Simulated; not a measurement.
# BrH3OSiSn: a spread of methods and bases

Aim: run BrH3OSiSn under a spread of inputs, and see what each costs and gives.

Computed with an electronic-structure code, Gaussian basis. Level: the settings change from run to run.

**1. The molecule**

An earlier PBE0-D4 in a triple-zeta def2 set relaxation fixed the geometry. Sn takes a core potential in def2 sets; no spin-orbit term is included.

SMILES `[SiH3][O][Sn][Br]`, 7 atoms, charge 0, spin multiplicity 1.

Atoms are counted from 1 here; the program's logs count them from 0.

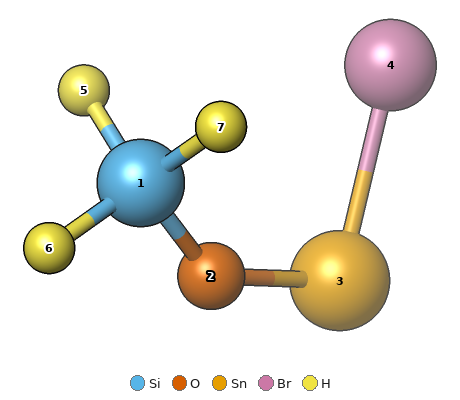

The structure; silicon blue, oxygen orange, tin amber, bromine pink, hydrogen yellow; atoms are numbered from 1 in the order of the file.

**2. PBE0/ANO-RCC-VTZP**

Input file in.yaml:

```yaml
crystal:
  periodic: [false, false, false]
  atoms:
    - {symbol: Si, position_ang: [0.097084, 0.951333, 0.156620]}
    - {symbol: O, position_ang: [-0.001104, -0.428710, 1.041668]}
    - {symbol: Sn, position_ang: [-0.176769, -2.370208, 0.803370]}
    - {symbol: Br, position_ang: [-0.244512, -2.388211, -1.731901]}
    - {symbol: H, position_ang: [-1.121244, 1.139534, -0.675599]}
    - {symbol: H, position_ang: [0.220074, 2.098270, 1.094590]}
    - {symbol: H, position_ang: [1.287772, 0.929992, -0.734449]}
basis:
  gaussian: {orbitals: ANO-RCC-VTZP}
hamiltonian: {xc: {name: PBE0}}
output: {forces: true}
```

Started as:

```bash
$ dft run in.yaml --threads 4 --pin off --events-out ev --progress --plain --max-ram 10444MiB
```

Standard output:

```text
Functional definition: PBE0
  name "PBE0"
  cite "Adamo & Barone, J. Chem. Phys. 110, 6158 (1999) doi:10.1063/1.478522"
  cite "Perdew, Burke & Ernzerhof, Phys. Rev. Lett. 77, 3865 (1996) doi:10.1103/PhysRevLett.77.3865"
  parent pbe
  parameter a = 0.25
  parameter kappa = 0.804
  parameter beta = 0.06672455060314922
  exchange = (1 - a)*pbe_x(kappa = kappa, mu = beta*pi^2/3) + a*exact_x
  correlation = pbe_c(beta = beta)
1478 factors; integrals over basis functions are off by at most 1.1e-3 eV
mean field evaluation 1: about -248958.7651 eV, gradient 6.1e1 eV
mean field evaluation 2: about -248887.3535 eV, gradient 1.8e2 eV
mean field evaluation 4: about -248965.1869 eV, gradient 1.1e1 eV
mean field evaluation 8: about -248965.5132 eV, gradient 9.1e-1 eV
mean field evaluation 16: about -248965.5149 eV, gradient 3.2e-4 eV
mean field -248965.51492817 eV, -9149.3139187231 hartree, gradient 6.9e-5 eV, S^2 0.000000; 0 other end points of the search recorded, 0 dependent functions left out
the calculation of the forces begins
reference -248965.51498017 eV, -9149.3139206341 hartree; 55, 55 occupied and 162, 162 virtual orbitals, 1478 factors
Total energy: -248965.51498017 eV, -9149.3139206341 hartree
Relativity: scalar
Atom 0 at     0.097084     0.951333     0.156620 Å, force     0.013941     0.178017    -0.078900 eV/Å
Atom 1 at    -0.001104    -0.428710     1.041668 Å, force    -0.008692    -0.119263     0.076273 eV/Å
Atom 2 at    -0.176769    -2.370208     0.803370 Å, force    -0.001815    -0.015999    -0.009759 eV/Å
Atom 3 at    -0.244512    -2.388211    -1.731901 Å, force    -0.001361    -0.017756     0.003321 eV/Å
Atom 4 at    -1.121244     1.139534    -0.675599 Å, force     0.005107    -0.005071     0.007739 eV/Å
Atom 5 at     0.220074     2.098270     1.094590 Å, force    -0.002128    -0.015539    -0.005397 eV/Å
Atom 6 at     1.287772     0.929992    -0.734449 Å, force    -0.005052    -0.004390     0.006722 eV/Å
Dipole moment:    -0.016677    -0.328191     0.461389 e Å
```

It took 21 s on 4 threads of Arm Neoverse V1, shared host; peak memory 0.87 GiB.

Largest force 0.195 eV/Å, dipole 2.72 D.

**3. B3LYP/x2c-TZVPPall**

Set apart from the defaults: high accuracy.

in.yaml, as its differences from that of step 2:

```diff
@@ -11,4 +11,4 @@
 basis:
-  gaussian: {orbitals: ANO-RCC-VTZP}
-hamiltonian: {xc: {name: PBE0}}
-output: {forces: true}
+  gaussian: {orbitals: x2c-TZVPPall}
+hamiltonian: {xc: {name: B3LYP}}
+accuracy: high
```

The command is unchanged.

Standard output:

```text
Functional definition: B3LYP
  name "B3LYP"
  cite "Stephens, Devlin, Chabalowski & Frisch, J. Phys. Chem. 98, 11623 (1994) doi:10.1021/j100096a001"
  cite "Becke, Phys. Rev. A 38, 3098 (1988) doi:10.1103/PhysRevA.38.3098"
  cite "Lee, Yang & Parr, Phys. Rev. B 37, 785 (1988) doi:10.1103/PhysRevB.37.785"
  cite "Vosko, Wilk & Nusair, Can. J. Phys. 58, 1200 (1980) doi:10.1139/p80-159"
  parameter a0 = 0.2
  parameter ax = 0.72
  parameter ac = 0.81
  exchange = (1 - a0 - ax)*slater_x + ax*b88_x + a0*exact_x
  correlation = (1 - ac)*vwn_rpa_c + ac*lyp_c
3750 factors; integrals over basis functions are off by at most 2.9e-8 eV
mean field evaluation 1: about -248987.9572 eV, gradient 6.5e1 eV
mean field evaluation 2: about -248896.2556 eV, gradient 1.9e2 eV
mean field evaluation 4: about -248994.7770 eV, gradient 1.6e1 eV
mean field evaluation 8: about -248995.4139 eV, gradient 1.0e0 eV
mean field evaluation 16: about -248995.4163 eV, gradient 4.0e-4 eV
mean field -248995.41625335 eV, -9150.4127721556 hartree, gradient 3.3e-8 eV, S^2 0.000000; 0 other end points of the search recorded, 0 dependent functions left out
reference -248995.41629426 eV, -9150.4127736589 hartree; 55, 55 occupied and 168, 168 virtual orbitals, 3750 factors
Total energy: -248995.41629426 eV, -9150.4127736589 hartree
Relativity: scalar
```

Run time: 16 s. Hardware: 4 threads of Arm Neoverse V1, shared host; peak memory 1.5 GiB.

**4. PBE/STO-3G**

Set apart from the defaults: D4 dispersion.

in.yaml, as its differences from that of step 3:

```diff
@@ -11,4 +11,4 @@
 basis:
-  gaussian: {orbitals: x2c-TZVPPall}
-hamiltonian: {xc: {name: B3LYP}}
-accuracy: high
+  gaussian: {orbitals: STO-3G}
+hamiltonian: {xc: {name: PBE}, dispersion: d4}
+output: {forces: true}
```

Same command.

Standard output:

```text
Functional definition: PBE
  name "PBE"
  cite "Perdew, Burke & Ernzerhof, Phys. Rev. Lett. 77, 3865 (1996) doi:10.1103/PhysRevLett.77.3865"
  parent pbe
  parameter kappa = 0.804
  parameter beta = 0.06672455060314922
  exchange = pbe_x(kappa = kappa, mu = beta*pi^2/3)
  correlation = pbe_c(beta = beta)
749 factors; integrals over basis functions are off by at most 3.5e-5 eV
mean field evaluation 1: about -241422.5471 eV, gradient 2.8e1 eV
mean field evaluation 2: about -241388.0848 eV, gradient 1.1e2 eV
mean field evaluation 4: about -241425.3771 eV, gradient 6.9e0 eV
mean field evaluation 8: about -241425.5839 eV, gradient 1.1e-1 eV
mean field -241425.58404396 eV, -8872.2265694772 hartree, gradient 1.5e-5 eV, S^2 0.000000; 0 other end points of the search recorded, 0 dependent functions left out
the calculation of the forces begins
reference -241425.58406460 eV, -8872.2265702355 hartree; 55, 55 occupied and 7, 7 virtual orbitals, 749 factors
Total energy: -241425.80335343 eV, -8872.2346289514 hartree
Atom 0 at     0.097084     0.951333     0.156620 Å, force     0.130810     1.934607    -1.526772 eV/Å
Atom 1 at    -0.001104    -0.428710     1.041668 Å, force    -0.284425    -3.546867     1.003174 eV/Å
Atom 2 at    -0.176769    -2.370208     0.803370 Å, force     0.149238     1.823369    -0.371205 eV/Å
Atom 3 at    -0.244512    -2.388211    -1.731901 Å, force     0.033182     0.175694     0.678750 eV/Å
Atom 4 at    -1.121244     1.139534    -0.675599 Å, force     0.449053     0.000352     0.282132 eV/Å
Atom 5 at     0.220074     2.098270     1.094590 Å, force    -0.050181    -0.463234    -0.368589 eV/Å
Atom 6 at     1.287772     0.929992    -0.734449 Å, force    -0.427675     0.076080     0.302511 eV/Å
Dipole moment:     0.022906     0.165415     0.324881 e Å
```

It took 0.85 s on 4 threads of Arm Neoverse V1, shared host.

Largest force 3.697 eV/Å, dipole 1.75 D.

**5. PBE/def2-TZVP**

Options: D3(BJ) dispersion, the search for lower states set to off.

in.yaml, as its differences from that of step 4:

```diff
@@ -11,4 +11,5 @@
 basis:
-  gaussian: {orbitals: STO-3G}
-hamiltonian: {xc: {name: PBE}, dispersion: d4}
+  gaussian: {orbitals: def2-TZVP}
+hamiltonian: {xc: {name: PBE}, dispersion: d3bj}
+scf: {lower_state_search: off}
 output: {forces: true}
```

Same command.

Standard output:

```text
Functional definition: PBE
  name "PBE"
  cite "Perdew, Burke & Ernzerhof, Phys. Rev. Lett. 77, 3865 (1996) doi:10.1103/PhysRevLett.77.3865"
  parent pbe
  parameter kappa = 0.804
  parameter beta = 0.06672455060314922
  exchange = pbe_x(kappa = kappa, mu = beta*pi^2/3)
  correlation = pbe_c(beta = beta)
these checks for a lower state are left out or cut short: stability, starts, cluster_reference, orbital_swaps, neighbouring_geometries, increment
1299 factors; their error is unknown
mean field evaluation 1: about -85830.1686 eV, gradient 7.1e1 eV
mean field evaluation 2: about -85661.7102 eV, gradient 2.2e2 eV
mean field evaluation 4: about -85837.3369 eV, gradient 2.6e1 eV
mean field evaluation 8: about -85839.1060 eV, gradient 1.3e-1 eV
mean field evaluation 16: about -85839.0730 eV, gradient 7.5e-5 eV
mean field -85839.07296734 eV, -3154.5277477362 hartree, gradient 3.8e-6 eV, S^2 0.000000; 0 other end points of the search recorded, 0 dependent functions left out
the calculation of the forces begins
reference -85839.07301215 eV, -3154.5277493829 hartree; 41, 41 occupied and 143, 143 virtual orbitals, 1299 factors
Total energy: -85839.26846439 eV, -3154.5349321204 hartree
Atom 0 at     0.097084     0.951333     0.156620 Å, force     0.022565     0.320858    -0.225715 eV/Å
Atom 1 at    -0.001104    -0.428710     1.041668 Å, force     0.017934     0.086421     0.414552 eV/Å
Atom 2 at    -0.176769    -2.370208     0.803370 Å, force    -0.042628    -0.538097     0.172895 eV/Å
Atom 3 at    -0.244512    -2.388211    -1.731901 Å, force    -0.009089    -0.024144    -0.271638 eV/Å
Atom 4 at    -1.121244     1.139534    -0.675599 Å, force    -0.134269     0.026382    -0.094432 eV/Å
Atom 5 at     0.220074     2.098270     1.094590 Å, force     0.012953     0.125620     0.106483 eV/Å
Atom 6 at     1.287772     0.929992    -0.734449 Å, force     0.132534     0.002960    -0.102146 eV/Å
Dipole moment:    -0.016370    -0.320069     0.445877 e Å
Checks for a lower state left out: stability, starts, cluster_reference, orbital_swaps, neighbouring_geometries, increment
```

It took 1.4 s on 4 threads of Arm Neoverse V1, shared host.

Largest force 0.567 eV/Å, dipole 2.64 D.

**6. PBE-QIDH/def2-SVPD**

This run has density fitting with def2-universal-jkfit.

in.yaml, as its differences from that of step 5:

```diff
@@ -11,5 +11,3 @@
 basis:
-  gaussian: {orbitals: def2-TZVP}
-hamiltonian: {xc: {name: PBE}, dispersion: d3bj}
-scf: {lower_state_search: off}
-output: {forces: true}
+  gaussian: {orbitals: def2-SVPD, fitting: {mean_field: def2-universal-jkfit}}
+hamiltonian: {xc: {name: PBE-QIDH}}
```

Same command.

Standard output:

```text
Functional definition: PBE-QIDH
  name "PBE-QIDH"
  cite "Brémond, Sancho-García, Pérez-Jiménez & Adamo, J. Chem. Phys. 141, 031101 (2014) doi:10.1063/1.4890314"
  cite "Perdew, Burke & Ernzerhof, Phys. Rev. Lett. 77, 3865 (1996) doi:10.1103/PhysRevLett.77.3865"
  parameter a = 3^(-1/3)
  parameter c = 1/3
  exchange = (1 - a)*pbe_x + a*exact_x
  correlation = (1 - c)*pbe_c + c*(mp2_os + mp2_ss)
743 factors; integrals over basis functions are off by at most 3.5e-1 eV
mean field evaluation 1: about -85798.3117 eV, gradient 4.6e1 eV
mean field evaluation 2: about -85798.3118 eV, gradient 4.6e1 eV
mean field evaluation 4: about -85802.5309 eV, gradient 4.2e0 eV
mean field evaluation 8: about -85802.5838 eV, gradient 8.2e-2 eV
mean field evaluation 16: about -85802.5838 eV, gradient 5.3e-6 eV
mean field -85802.58384355 eV, -3153.1867971703 hartree, gradient 5.3e-6 eV, S^2 0.000000; 0 other end points of the search recorded, 0 dependent functions left out
19 core orbitals not correlated: weight in the atoms' cores, before any rotation towards them, 1.000 or more for the frozen orbitals, at most 0.000 for the correlated occupied ones
reference -85802.58385996 eV, -3153.1867977732 hartree; 22, 22 occupied and 103, 103 virtual orbitals, 743 factors
second order -19.56815641 eV of doubles, -0.00000000 eV of singles
Total energy: -85809.10657876 eV, -3153.4265032680 hartree
```

Wall time 2.6 s (4 threads of Arm Neoverse V1, shared host); peak memory 0.28 GiB.

(Continued in part 2 of 2.)
